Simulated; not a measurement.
# Band structure of TiCo by spin

TiCo, cubic, space group Pm3̄m (No. 221), a = 2.986 Å. Calculated with the LDA functional (a plane-wave cutoff of 420 eV and 14 × 14 × 14 k-points). The cell of 2 atoms carries a moment of 0.40 μB. Zero is the Fermi level, the same for both spins.

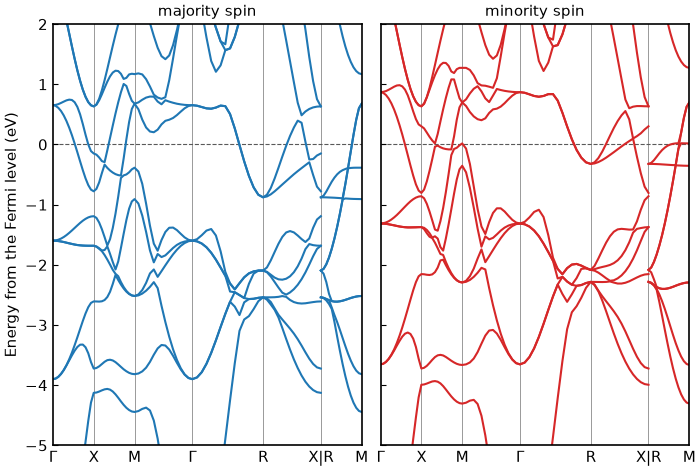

Two majority bands cross the Fermi level. Three minority bands cross the Fermi level. The bands are those of this one magnetic state; whether another order of the moments lies lower isn't tested here. The structure is taken as given: this run doesn't tell whether it is the form that the compound takes at room conditions.

The run (SCF, bands and DOS, LDA, spin-polarised, TiCo, 2 atoms, k-mesh 14×14×14, cutoff 420 eV, dense mesh 22×22×22) took 20 s on 2 threads of AMD EPYC 7R43 (Zen 3), shared host.
